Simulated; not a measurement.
# Charge state +1 of Te_N in AlN (P6_3mc), part 2 of 2

One charge state (+1) of a substitutional impurity in AlN (P6_3mc), run in a cell of 72 host atoms with 1 N taken out and 1 Te put in.

Plane-wave PAW DFT, r2SCAN; relaxation and single points of a defect supercell at fixed charge in a uniform background.

So far: Starting point; Relaxation, r2SCAN.

## Step 2: Relaxation, r2SCAN (continued)

Level of this step: plane-wave PAW DFT, r2SCAN; relaxation of all atoms of a defect supercell at fixed charge in a uniform background; PAW set soft_1.

Relaxation path:

```tsv
step	energy less that of the first step (eV)	largest force component (eV/Å)
1	0.0000	25.2881
2	-12.9386	11.4670
3	-19.4817	3.8308
4	-21.0067	1.6500
5	-21.2265	0.3551
6	-21.0727	1.6613
7	-21.2436	0.0767
8	-21.2443	0.0245
9	-21.2444	0.0036
```

Relaxation step 6 was tried and not accepted.

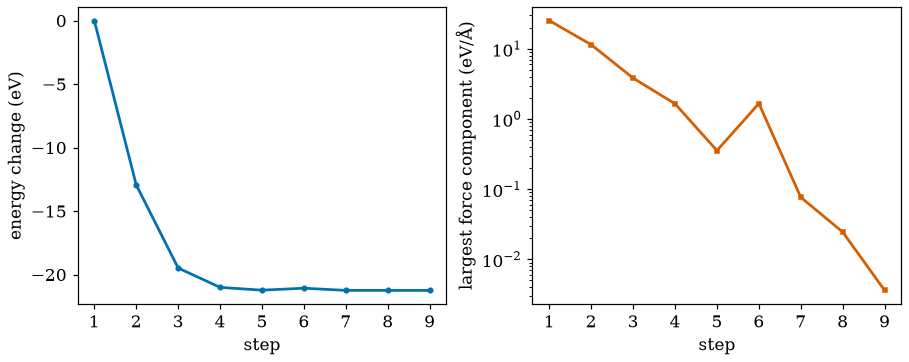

Energy and largest force along the relaxation.

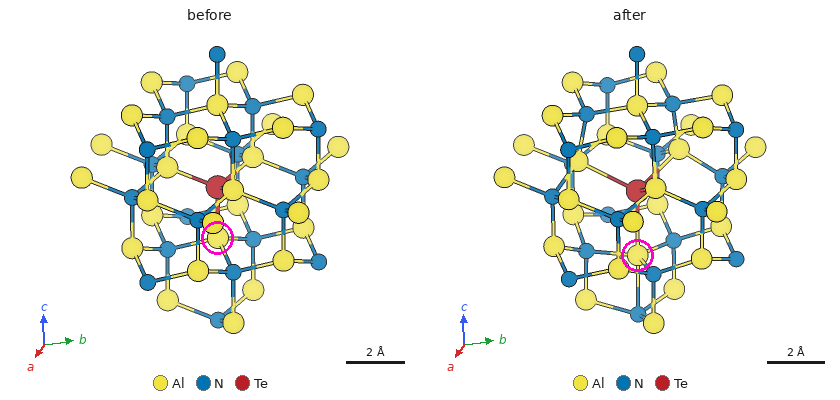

Before and after: the atoms that start within 5 Å of the centre. Al33, which moves most, is ringed if it is among them.

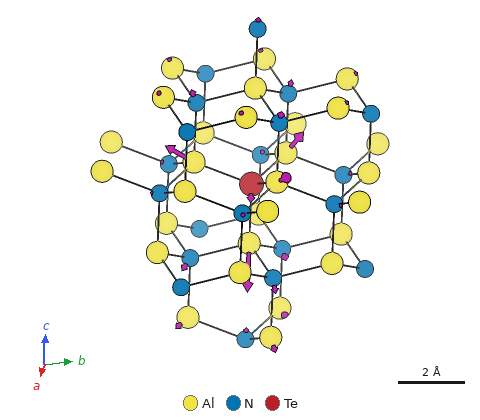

Displacements in the relaxation from the typed sites near the centre, exaggerated, the mean shift taken out; the longest in the cell stands for 0.73 Å.

The atoms that moved most (Å, from the sites as typed, ahead of the random displacement, the mean shift of all atoms taken out):

```tsv
atom	dx	dy	dz	length
Al33	0.001	-0.001	-0.732	0.732
Al26	-0.002	-0.378	0.194	0.425
Al58	0.326	0.190	0.194	0.424
Al34	-0.325	0.188	0.194	0.423
Te35	0.000	0.000	-0.170	0.170
N60	0.069	0.037	-0.138	0.159
N28	0.002	-0.079	-0.138	0.159
N36	-0.063	0.037	-0.137	0.155
```

The largest force component ends at 0.0036 eV/Å, within the tolerance of 0.02 eV/Å. The energy fell by 21.24 eV, counted from the randomly displaced start.

Neighbours of Te35 at the end:

```tsv
atom	distance (Å)
Al34	2.369
Al58	2.371
Al26	2.371
Al33	2.462
N36	3.085
N28	3.090
N60	3.090
N27	3.162
N59	3.162
N3	3.164
N67	3.164
N11	3.167
N43	3.167
```

## Step 3: Single point on the relaxed structure

Defect states can disperse in a cell of this size, so the energy is taken again at a 2×2×2 shifted mesh, on the relaxed structure. This run also reports how far each state near the gap is spread.

The sampling is now a 2×2×2 shifted mesh.

Input file qp1.point/input.yaml:

```yaml
crystal:
  checkpoint: "../qp1.relax.run"
  host: checkpoint
total_charge: 1
basis:
  ecutwfc: 500
  xc_grid: 2
hamiltonian:
  xc: r2scan
  pseudopotentials: { kind: paw, paw: { folder: soft_1 } }
kpoints:
  mp_grid: { grid: [2, 2, 2], shift: [0.5, 0.5, 0.5] }
scf:
  occupations: { method: fermi_dirac, width: 0.01 }
  max_iter: 60
output:
  forces: true
  eigenvalues: true
  charged_corrections:
    epsilon: [4.49, 4.49, 4.72]
    static_epsilon: [8.15, 8.15, 9.65]
    defect_position: [0.555556, 0.444444, 0.440398]
  eigenstates: { localisation: true }
  populations: true
  band_densities: [{ bands: [v1, v1] }, { bands: [c1, c1] }]
  write_density: true
  write_potential: true
  volumetric_format: npy
checkpoint:
  read: "../qp1.relax.run"
  write: "../qp1.point.run"
  compress: false
  write_wavefunctions: false
  write_every: 100000
```

Started as:

```bash
> dft run input.yaml --threads 4 --pin off --max-ram 7536MiB --backend cpu --events-out ev --progress --plain --runs-dir out
```

Numbers of over 12 decimals in the logs are rounded to 6 here.

What it wrote:

```text
[...]
crystal.checkpoint: the structure is that of <dir>, a `relax` run, at its step 9: its result, under r2scan at a charge of 1 e; 72 atoms read, 0 with a starting moment; crystal.structure_sha256 for this input is
[...]
Crystal: 72 atoms, lattice volume = 748.907 Å³
Basis set: ecut = 500 eV, 18913 PW (Γ), exchange–correlation on 144×144×150 points (8 copies of the dense FFT grid, shifted against one another)
Bands: 221, of which v1, the nominal top of the filled ones, is band 149 counted from 1 (148 counted from 0)
Symmetry: 1 space group operations
[...]
k-points: 4 of 8 (time reversal used)
[...]
SCF iter   6: F=-40037.311050 eV  HF=-40037.311050 eV  |F-HF|=1.80e-8  |Δ(HF+E_count)|=   3.45e-7  Δρ=3.15e-6  dr2=5.43e-8  dr2_τ=5.52e-9  ethr=3.36e-11  ⟨swp⟩=12.0  Hψ=7024  notcnv=0
SCF 1 converged in 6 iterations: F = -40037.311050 eV  dr2 = 5.43e-8
[...]
SCF converged after 6 iterations
Free energy (F): -40037.311050 eV
[...]
Internal energy: -40037.311050 eV  (E = F + TS)
E sigma→0 (E₀):  -40037.311050 eV
Fermi energy:    10.277631 eV
[...]
--- Forces (eV/Å), atoms counted from 1 ---
  atom   1  Al     0.02187838    -0.02929552    -0.02648578
  atom   2  Al    -0.03410702     0.01803380    -0.02041973
  atom   3  N      0.06784373    -0.06744262     0.06181194
  [... 22 atoms left out ...]
  atom  26  Al    -0.02393493     0.02853503    -0.03024691
  atom  27  N      0.03786603    -0.02207707     0.02392710
  [... 5 atoms left out ...]
  atom  33  Al     0.03172485    -0.02025180    -0.00445961
  atom  34  Al    -0.02042129     0.01153483    -0.04509783
  atom  35  Te     0.01090846    -0.00615683    -0.00379587
  [... 1 atom left out ...]
  atom  37  Al     0.03548476    -0.02020299    -0.01848907
  [... 20 atoms left out ...]
  atom  58  Al    -0.03554953     0.00648062    -0.02982743
  atom  59  N      0.03751637    -0.02273758     0.02809251
  [... 7 atoms left out ...]
  atom  67  N      0.09075323    -0.02375084     0.06286742
  [... 5 atoms left out ...]
  max |Σ_I F_I| component: 4.32e-3 eV/Å
[...]
F Makov-Payne    = n/a  (the rows are of the electrons' constant alone; dft place-levels tells what screens the charge)
[...]
--- Band table (eV) ---
[...]
[... further k-points left out ...]
--- Löwdin populations: 72 sites ---
  site symbol       q [e]
     0     Al      1.8470
     1     Al      1.8380
     2      N      6.0662
  [... 22 atoms left out ...]
    25     Al      2.0454
    26      N      6.0663
  [... 5 atoms left out ...]
    32     Al      2.0091
    33     Al      2.0464
    34     Te     15.7966
  [... 1 atom left out ...]
    36     Al      1.8509
  [... 20 atoms left out ...]
    57     Al      2.0454
    58      N      6.0663
  [... 7 atoms left out ...]
    66      N      6.0663
  [... 5 atoms left out ...]
  spilling = 0.008284 (of n_electrons = 298.000000)
--- Band densities, each state counted as filled ---
  window                                       electrons  max residual (eV)  cut levels
  bands: [v1, v1]                               2.000000             2.8e-9           0
  bands: [c1, c1]                               2.000000             8.1e-5           0
```

Elapsed: 85 s, on 4 threads of Arm Neoverse V1, shared host; peak memory 4 GiB.

Under r2SCAN at a 2×2×2 shifted mesh the largest force component on this structure is 0.09 eV/Å.

From eigenstates.tsv, first k-point; energies on the run's zero. The participation number counts the atoms that a state is spread over, of 72; bands count from 0.

```tsv
spin	band	energy (eV)	occupation	participation	largest share on	share
both	143	6.865	2.00	35.0	N44	0.06
both	144	6.945	2.00	38.6	N12	0.05
both	145	7.019	2.00	36.8	N51	0.06
both	146	7.556	2.00	9.2	Te35	0.29
both	147	7.806	2.00	8.0	Te35	0.30
both	148	7.862	2.00	8.8	Te35	0.28
both	149	12.711	0.00	29.4	Al26	0.08
both	150	12.989	0.00	32.0	Al34	0.10
both	151	13.105	0.00	32.8	Al26	0.08
both	152	13.264	0.00	59.5	Al34	0.04
both	153	13.376	0.00	65.1	Te35	0.03
```

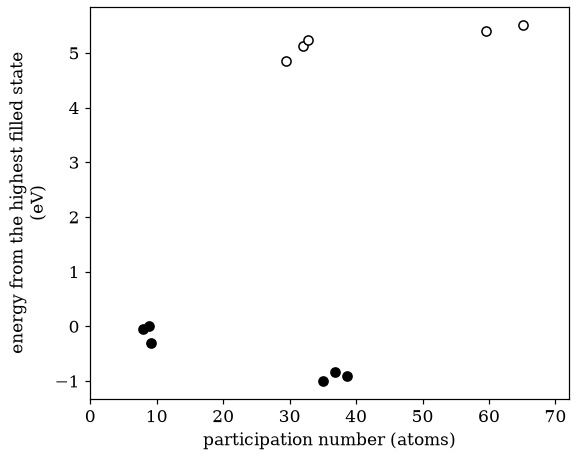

States next to the filling edge at the first k-point: energy against spread. Filled marks are occupied, open marks empty.

Under r2SCAN at the first k-point of a 2×2×2 shifted mesh, the highest filled state is spread over 9 of 72 atoms, and the lowest empty one, 4.85 eV above it, is spread over 29 of 72 atoms.

Valence electrons by atom (Löwdin), nearest atoms first, with the excess over far atoms of the same element, which can also hold differences between inequivalent host sites (the log counts sites from 0):

```tsv
atom	distance from the centre (Å)	electrons	excess
Te35	0.17	15.797	-
Al34	2.31	2.046	0.189
Al58	2.31	2.045	0.188
Al26	2.31	2.045	0.188
Al33	2.63	2.009	0.152
Al37	3.10	1.851	-0.006
N27	3.16	6.066	0.001
N59	3.16	6.066	0.001
```

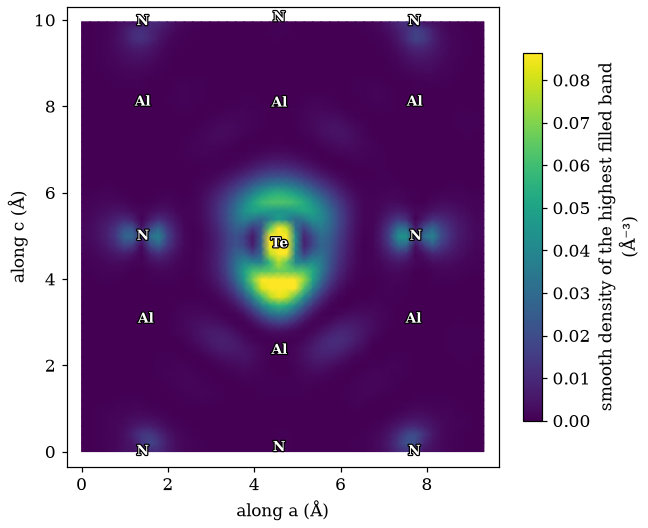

Smooth density of the highest filled band in the ac plane at fractional y = 0.444, through the centre, with atoms of Al and N and Te within 0.45 Å of it.

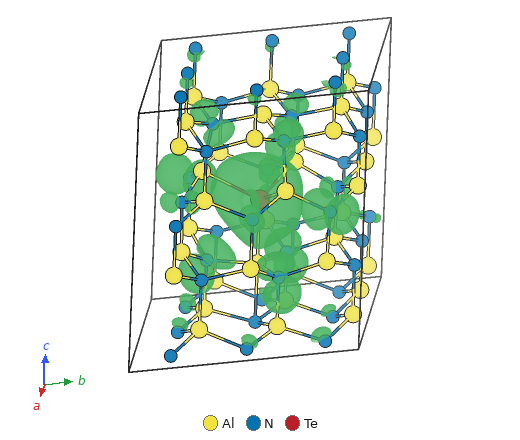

Surface of smooth density of the highest filled band = 0.012 Å⁻³, which holds about 70 % of the integral of its size.

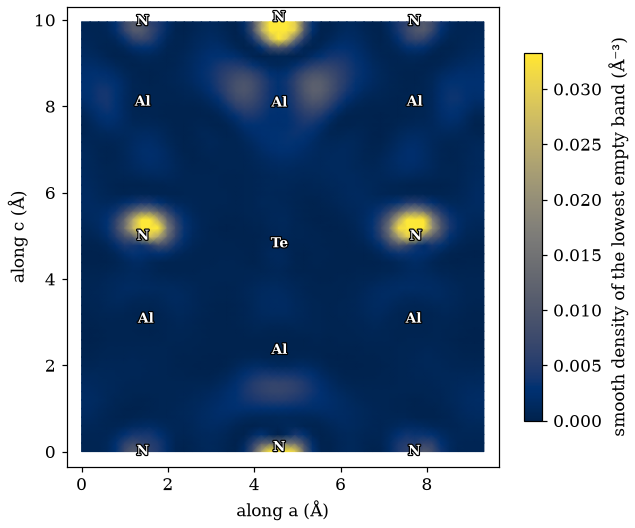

Smooth density of the lowest empty band in the ac plane at fractional y = 0.444, through the centre, with atoms of Al and N and Te within 0.45 Å of it.

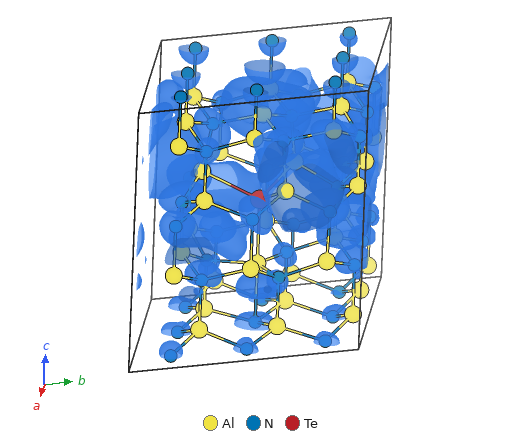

Surface of smooth density of the lowest empty band = 0.0035 Å⁻³, which holds about 70 % of the integral of its size.

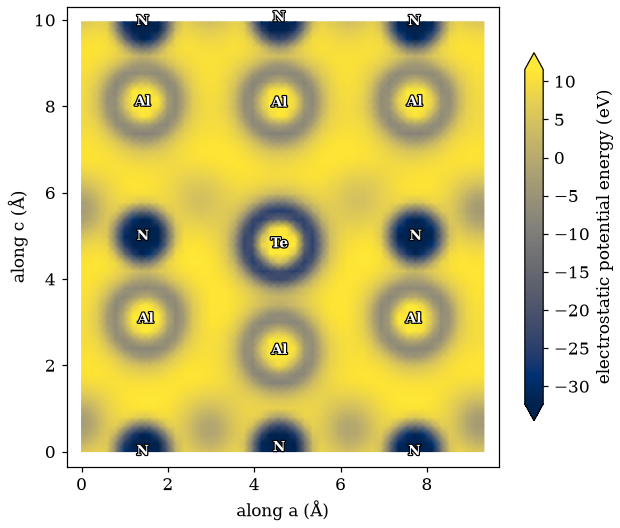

Electrostatic potential energy in the ac plane at fractional y = 0.444, through the centre, with atoms of Al and N and Te within 0.45 Å of it. With pseudopotentials it is smooth inside the atoms' cores, unlike the true potential.

From the caveats of place-levels on the r2SCAN run of this state at a 2×2×2 shifted mesh, each cut to its opening words:

- charge +1: it parts from the run at its places by a charge that spreads by about 2.2 Å along one vector (1.4 Å or more is wide), by its potential at epsilon [4.49, 4.49, [...]
- charge +1: the far atoms show a dipole or second moment of the defect's charge, for which the correction takes or leaves out 0.069 eV: further moments aren't read, and [...]
- charge +1: its displacements don't fall off away from the defect: farther atoms stand 0.037 Å off the host's places

## Step 4: Outcome

- charge: +1
- total moment: none, the run has no spin polarisation
- energy gained in the first finished relaxation of this state as set up: 21.24 eV, from the randomly displaced start
- largest displacement from the ideal sites: 0.73 Å
- neighbours of Te35: Al 2.37, Al 2.37, Al 2.37, Al 2.46, N 3.09, N 3.09, N 3.09 Å
- move of Te35 off its site: 0.17 Å
- highest filled state at the first k-point: spread over 9 of 72 atoms
- lowest empty state at the first k-point: 4.85 eV above it, spread over 29 of 72 atoms

In words: At charge +1 the cell relaxes by 21.24 eV from its start (a figure that depends in part on that start) in its first finished relaxation; after the last one (r2SCAN) atoms stand up to 0.73 Å from the ideal sites; at the first k-point the highest filled state is spread over 9 of 72 atoms and the lowest empty one lies 4.85 eV above it. place-levels (r2SCAN) holds charge +1 at 0 μB, and puts (+1/0) at 4.20 eV above the valence top, with a gap of 4.88 eV. The energy fell by 21.244 eV from the randomly displaced start; against the sites as typed, Al33 ends farthest off, by 0.73 Å, once the mean shift is taken out. Against a neutral run at the same places, place-levels reads the difference in charge as wide (2.24 Å where it is widest against the cell, wide from 1.40 Å); the carrier so read can be that of either run. Limits: r2SCAN makes the gap too small and tends to spread out bound carriers; spin–orbit coupling, which can matter with heavy atoms, is left out.

[Logs are printed without paths, hosts, clocks, repeated set-up lines and the standing remarks that a program may print on its own settings, such as how far it seeks lower states.]

[Hosts, paths, dates, database ids (printed as entryN), source tags and the programs' standing remarks are cut or masked in the printed files.]

[A defect's name tells the site on which it was built; relaxed atoms can leave that site.]

[For some hosts the program warned that the k-mesh of the response run may be too coarse for force constants and the static dielectric constant; such warnings are not shown here.]
